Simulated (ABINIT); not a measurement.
# Which phonons couple to the electrons of Na

Na in the cubic space group Im3̄m, a = 4.206 Å. Computed with PBE in ABINIT: phonons by linear response on 6 × 6 × 6 wavevectors, at the computed lattice constants.

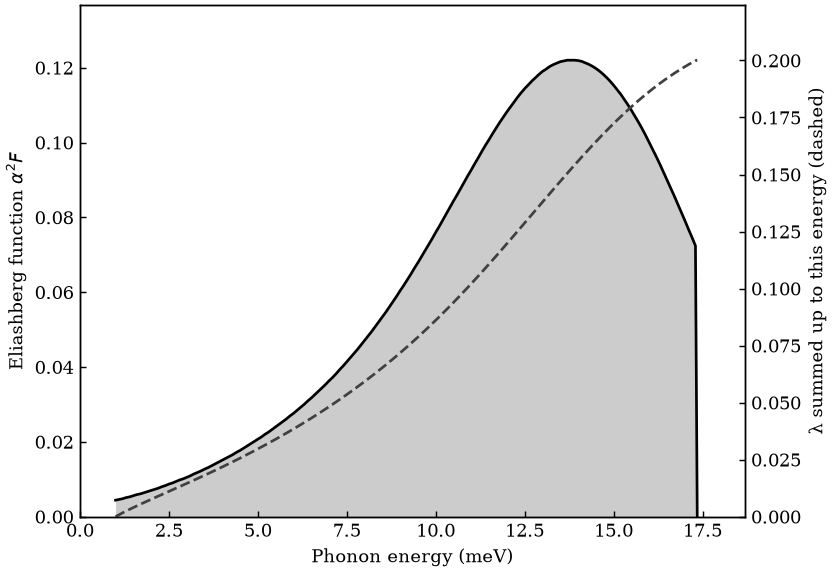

α²F counts the phonons at each energy, weighted by how strongly they scatter electrons at the Fermi level; λ is twice the integral of α²F(ω)/ω. The dashed line ends at λ = 0.19. Half of it comes from phonons under 10.9 meV, although α²F peaks at 13.7 meV: each phonon counts with one over its energy. The logarithmic mean of the phonon energies, weighted by the coupling, is 8.9 meV.

Measured cost of this study's runs, whether or not they are used above (ABINIT, PBE, Na, 1 atom, cutoff 38 Ha), all on 16 MPI ranks of Arm Neoverse V2, shared host:

| run | k-mesh | q-mesh | wall time |
| --- | --- | --- | --- |
| single point | 12×12×12 | – | 5.3 s |
| phonons by linear response | 12×12×12 | 6×6×6 | 28 min |
| electron-phonon coupling | 24×24×24 | 6×6×6 | 30 s |

Each time is that of one step. Some steps read the files of earlier runs, which need not all be listed here.
